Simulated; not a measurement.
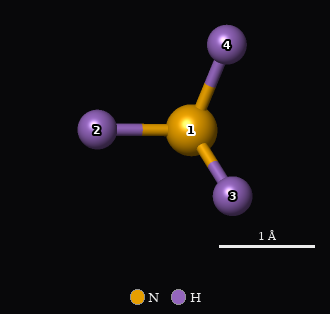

Figure 1. The input geometry (ball-and-stick view, seen at a tilt; atoms are numbered from 1 in the order of the input). Bond lengths as drawn: H–N 1.01 Å.

Geometry relaxation of NH₃

NH₃, computed with RKS PBE0-D4/def2-TZVP.

Figures and captions count atoms from 1; the log counts them from 0 in places.

Log:
```
Functional definition: PBE0
  name "PBE0"
  cite "Adamo & Barone, J. Chem. Phys. 110, 6158 (1999) doi:10.1063/1.478522"
  cite "Perdew, Burke & Ernzerhof, Phys. Rev. Lett. 77, 3865 (1996) doi:10.1103/PhysRevLett.77.3865"
  parent pbe
  parameter a = 0.25
  parameter kappa = 0.804
  parameter beta = 0.06672455060314922
  exchange = (1 - a)*pbe_x(kappa = kappa, mu = beta*pi^2/3) + a*exact_x
  correlation = pbe_c(beta = beta)
287 factors; their error is unknown
mean field evaluation 1: about -1532.4629 eV, gradient 5.4e1 eV
mean field evaluation 2: about -1528.0141 eV, gradient 6.8e1 eV
mean field evaluation 4: about -1537.8009 eV, gradient 1.4e-1 eV
mean field evaluation 8: about -1537.7992 eV, gradient 2.2e-1 eV
mean field -1537.79922573 eV, -56.5130791878 hartree, gradient 1.7e-5 eV, S^2 0.000000; 0 other end points of the search recorded, 0 dependent functions left out
the calculation of the forces begins
reference -1537.79924202 eV, -56.5130797866 hartree; 5, 5 occupied and 44, 44 virtual orbitals, 287 factors
relax step   1: F+E_penalty+E_count = -1537.80834199 eV  Δ(F+E_penalty+E_count) = +0.000e0 eV  max|allowed force component| = 6.101e-2 eV/Å  Δτ_max = 0.0000 Å  (20 SCF iters, accepted)
these checks for a lower state are left out or cut short: starts, cluster_reference, orbital_swaps, neighbouring_geometries, increment
287 factors; their error is unknown
mean field evaluation 16: about -1537.8010 eV, gradient 5.9e-5 eV
mean field -1537.79930528 eV, -56.5130821113 hartree, gradient 8.6e-6 eV, S^2 0.000000; 0 other end points of the search recorded, 0 dependent functions left out
the calculation of the forces begins
reference -1537.79932157 eV, -56.5130827098 hartree; 5, 5 occupied and 44, 44 virtual orbitals, 287 factors
relax step   2: F+E_penalty+E_count = -1537.80842004 eV  Δ(F+E_penalty+E_count) = -7.805e-5 eV  max|allowed force component| = 1.298e-2 eV/Å  Δτ_max = 0.0015 Å  (26 SCF iters, accepted)
these checks for a lower state are left out or cut short: starts, cluster_reference, orbital_swaps, neighbouring_geometries, increment
287 factors; their error is unknown
mean field -1537.79930715 eV, -56.5130821801 hartree, gradient 8.6e-6 eV, S^2 0.000000; 0 other end points of the search recorded, 0 dependent functions left out
the calculation of the forces begins
reference -1537.79932343 eV, -56.5130827784 hartree; 5, 5 occupied and 44, 44 virtual orbitals, 287 factors
relax step   3: F+E_penalty+E_count = -1537.80842415 eV  Δ(F+E_penalty+E_count) = -4.111e-6 eV  max|allowed force component| = 1.280e-2 eV/Å  Δτ_max = 0.0008 Å  (25 SCF iters, accepted)
these checks for a lower state are left out or cut short: starts, cluster_reference, orbital_swaps, neighbouring_geometries, increment
287 factors; their error is unknown
mean field evaluation 32: about -1537.7993 eV, gradient 4.9e-5 eV
mean field -1537.79931150 eV, -56.5130823398 hartree, gradient 8.6e-6 eV, S^2 0.000000; 0 other end points of the search recorded, 0 dependent functions left out
the calculation of the forces begins
reference -1537.79932778 eV, -56.5130829380 hartree; 5, 5 occupied and 44, 44 virtual orbitals, 287 factors
relax step   4: F+E_penalty+E_count = -1537.80842726 eV  Δ(F+E_penalty+E_count) = -3.117e-6 eV  max|allowed force component| = 2.340e-4 eV/Å  Δτ_max = 0.0003 Å  (26 SCF iters, accepted)
```

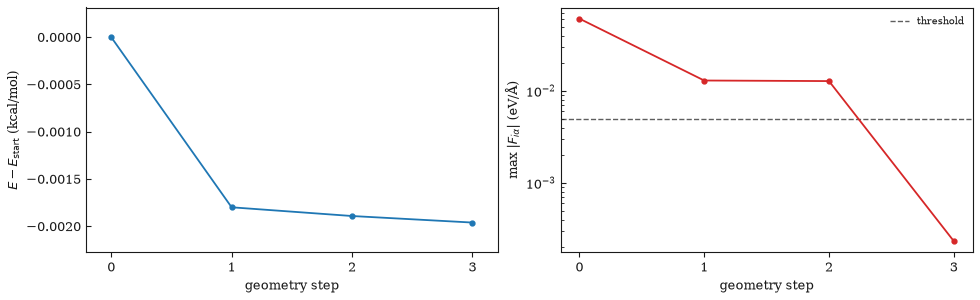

Figure 2. Progress of the relaxation, step by step (the first geometry is step 0 here and step 1 in the log). The atoms keep their places after the best rigid fit (all moves are under 0.005 Å). After 3 geometry steps the energy has fallen by next to nothing (0.0 kcal/mol). Largest force component: 0.061 eV/Å at the start, 0.00023 eV/Å at the end.

```
287 factors; their error is unknown
mean field -1537.79931150 eV, -56.5130823398 hartree, gradient 8.6e-6 eV, S^2 0.000000; 1 other end points of the search recorded, 0 dependent functions left out
the calculation of the forces begins
reference -1537.79932778 eV, -56.5130829380 hartree; 5, 5 occupied and 44, 44 virtual orbitals, 287 factors
Total energy: -1537.80844354 eV, -56.5134179363 hartree
Atom 0 at     0.131044     0.107053    -1.765103 Å, force     0.000084     0.000182    -0.000234 eV/Å
Atom 1 at    -0.146542    -0.784876    -1.374332 Å, force    -0.000038    -0.000106     0.000010 eV/Å
Atom 2 at    -0.597238     0.388571    -2.409821 Å, force     0.000187    -0.000101     0.000123 eV/Å
Atom 3 at     0.966581    -0.055881    -2.313407 Å, force    -0.000232     0.000026     0.000101 eV/Å
Dipole moment:    -0.053282    -0.241913    -0.250953 e Å
```

Trajectory as extended XYZ (Å, eV, eV/Å), 4 frames, from step=1 to step=4:
```
4
Properties=species:S:1:pos:R:3:forces:R:3 step=1 energy=-1537.80834
N     0.1308    0.1063   -1.7662   -0.0120  -0.0420   0.0356
H    -0.1469   -0.7860   -1.3726    0.0182   0.0610  -0.0393
H    -0.5973    0.3897   -2.4102   -0.0013  -0.0108   0.0021
H     0.9671   -0.0551   -2.3137   -0.0049  -0.0081   0.0016
4
Properties=species:S:1:pos:R:3:forces:R:3 step=2 energy=-1537.80842
N     0.1309    0.1066   -1.7656   -0.0008  -0.0041   0.0130
H    -0.1466   -0.7851   -1.3738    0.0029   0.0105  -0.0092
H    -0.5973    0.3890   -2.4099   -0.0025  -0.0031  -0.0020
H     0.9668   -0.0556   -2.3134    0.0004  -0.0032  -0.0018
4
Properties=species:S:1:pos:R:3:forces:R:3 step=3 energy=-1537.80842
N     0.1311    0.1072   -1.7650   -0.0033  -0.0113  -0.0006
H    -0.1466   -0.7851   -1.3742    0.0040   0.0128  -0.0061
H    -0.5972    0.3886   -2.4099    0.0030  -0.0017   0.0036
H     0.9666   -0.0558   -2.3135   -0.0037   0.0002   0.0031
4
Properties=species:S:1:pos:R:3:forces:R:3 step=4 energy=-1537.80843
N     0.1310    0.1071   -1.7651    0.0001   0.0002  -0.0002
H    -0.1465   -0.7849   -1.3743    0.0000  -0.0001   0.0000
H    -0.5972    0.3886   -2.4098    0.0002  -0.0001   0.0001
H     0.9666   -0.0559   -2.3134   -0.0002   0.0000   0.0001
```

This output came from the following input.

Input:
```yaml
crystal:
  periodic: [false, false, false]
  atoms:
    - {symbol: N, position_ang: [0.130838, 0.106330, -1.766174]}
    - {symbol: H, position_ang: [-0.146866, -0.786028, -1.372629]}
    - {symbol: H, position_ang: [-0.597263, 0.389654, -2.410195]}
    - {symbol: H, position_ang: [0.967136, -0.055090, -2.313664]}
basis:
  gaussian: {orbitals: def2-TZVP}
hamiltonian: {xc: pbe0, dispersion: d4}
relax: {f_tol: 0.005, max_steps: 200}
```

Launched with:
```bash
dft run in.yaml --threads 4 --pin off --events-out ev --progress --plain --max-ram 9574MiB
```

Key numbers:

- outcome: converged
- total energy: −1537.8084 eV
- mean-field energy: −1537.7993 eV
- dispersion energy: −0.0091 eV
- SCF solution under orbital rotations: stable
- largest force (length of the vector) at the end: under 0.001 eV/Å
- dipole moment: 1.69 D
- hardware: 4 threads of Intel Xeon @ 2.50GHz, 15 GiB of memory available, shared host
- wall time: 1 s (CPU time 2.8 s)
- peak memory: 0.44 GiB
